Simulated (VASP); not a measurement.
Density-of-states run of C

- system: C (P1, 4 atoms in the cell)
- method: Kohn-Sham DFT of a periodic cell, PBE with MBD, VASP PAW PBE potentials, hard, no spin polarisation (VASP 6.6.1)

The structure derives from a Materials Project entry.

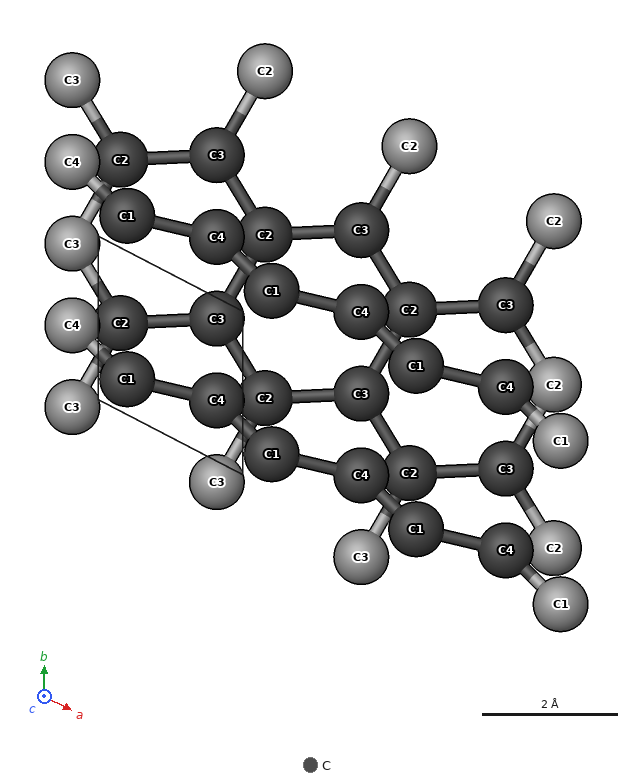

Figure 1. The structure as given in the input (ball-and-stick view of the cell of the calculation, set on other vectors, repeated 3 × 2 × 1, along the c axis; neighbours outside the cell are drawn fainter; atoms are numbered from 1 in the order of the input). Near neighbours in the crystal (not all of them lie inside the picture): C has 2 C at 1.17 to 1.39 Å; C has 3 C at 1.38 to 1.44 Å.

INCAR:
```
ENCUT = 900.000000
SIGMA = 0.050000
EDIFF = 1.00e-04
ALGO = All
GGA = PE
PREC = Accurate
ISIF = 2
ISMEAR = -1
LORBIT = 10
NELM = 60
IVDW = 202
LASPH = .TRUE.
LCHARG = .FALSE.
LWAVE = .FALSE.
LREAL = .FALSE.
```

KPOINTS:
```
KPOINTS created by Atomic Simulation Environment
0
Gamma
12 12 4
0 0 0
```

POSCAR:
```
C 
 1.0000000000000000
     1.2661870000000000   -2.1815859999999998   -0.0227530000000000
     1.1669790000000000    2.1243089999999998    0.0093150000000000
    -0.0392480000000000    0.0540740000000000    7.1582960000000000
 C  
   4
Cartesian
  0.2619159409000000 -0.3988520291000000  5.5508154439000004
  1.1207649950000000 -0.3474615176000000  1.7036188558000001
  1.1538251761000000 -1.7823626177000000  1.6929324807999999
  1.0843508870000000  0.3979612074000000  5.3330342199000000
```

Hardware: 1 thread of Intel Xeon @ 2.50GHz (Skylake/Cascade Lake), 64 GiB of memory available, shared host.

Command:
```bash
python run.py
```

OSZICAR:
```
N       E                     dE             d eps       ncg     rms           ort
DAV:   1     0.947620868473E+02    0.94762E+02   -0.12183E+04  3504   0.197E+03
DAV:   2    -0.272219816015E+02   -0.12198E+03   -0.11262E+03  3504   0.288E+02
DAV:   3    -0.366641501496E+02   -0.94422E+01   -0.93232E+01  3504   0.901E+01
DAV:   4    -0.368465472877E+02   -0.18240E+00   -0.18184E+00  3504   0.132E+01
DAV:   5    -0.368512112500E+02   -0.46640E-02   -0.46618E-02  3504   0.209E+00
SDA:   6    -0.317637316115E+02    0.50875E+01   -0.46618E-02  3504   0.686E+01   0.000E+00
CGA:   7    -0.333565952687E+02   -0.15929E+01   -0.16049E+01  3504   0.607E+00  -0.228E+00
CGA:   8    -0.335421958204E+02   -0.18560E+00   -0.18672E+00  3504   0.115E+00  -0.179E-02
CGA:   9    -0.335836262501E+02   -0.41430E-01   -0.41337E-01  3504   0.227E-01   0.369E-03
CGA:  10    -0.335924515380E+02   -0.88253E-02   -0.90680E-02  3504   0.714E-02  -0.131E-02
CGA:  11    -0.335943825632E+02   -0.19310E-02   -0.19250E-02  3504   0.160E-02   0.983E-04
CGA:  12    -0.335948684408E+02   -0.48588E-03   -0.48621E-03  3504   0.298E-03  -0.597E-05
CGA:  13    -0.335949912290E+02   -0.12279E-03   -0.12278E-03  3504   0.638E-04   0.460E-07
CGA:  14    -0.335950167898E+02   -0.25561E-04   -0.25503E-04  3504   0.218E-04   0.448E-06
   1 F= -.34146188E+02 E0= -.34144206E+02  d E =-.396336E-02
```

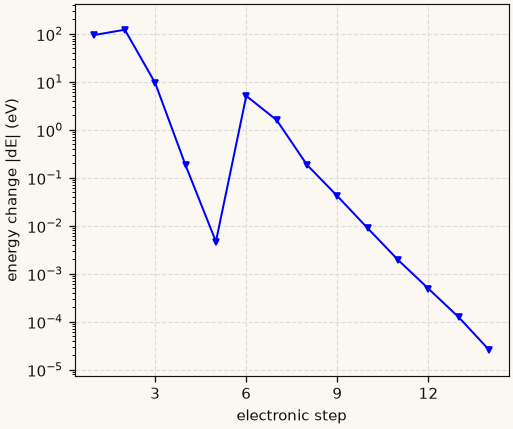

Figure 2. Convergence of the self-consistent field: energy change |dE| against the electronic step. It takes 14 electronic steps. The density is held fixed in the first few steps, and dE rises again when its update begins.

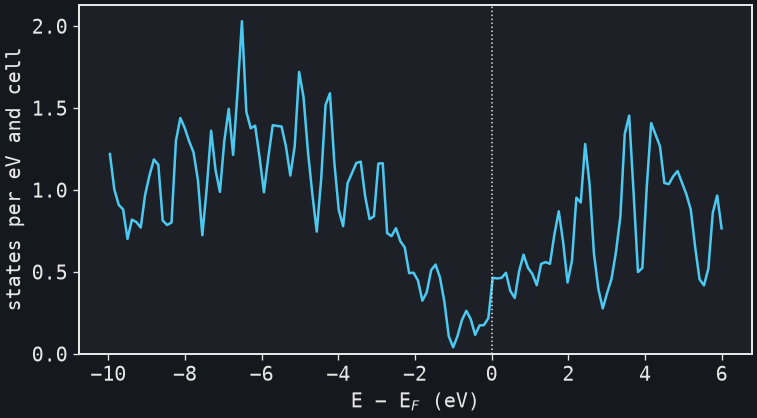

Figure 3. Density of states from the levels on the mesh of the run, whose fine structure reflects that mesh, with energies from the Fermi level of the run. At the top of the window the curve may fall because the computed bands end.

Summary:

- outcome: converged
- space group (tolerance 0.01 Å): P1 (1)
- electrons treated: 16
- free energy: −34.1462 eV
- dispersion energy: −0.5512 eV
- Fermi energy of the self-consistent step: 5.282 eV
- gap on the k-point mesh: none (metallic)
- pressure: 25.22 GPa
- largest force (length of the vector): 15.141 eV/Å
- wall time: 5.4 min
- peak memory: 0.61 GiB

Settings chosen away from the usual ones: ALGO set to All; EDIFF set to 0.0001. The settings depart from the standard set-up of this series, which can bear on the numbers.
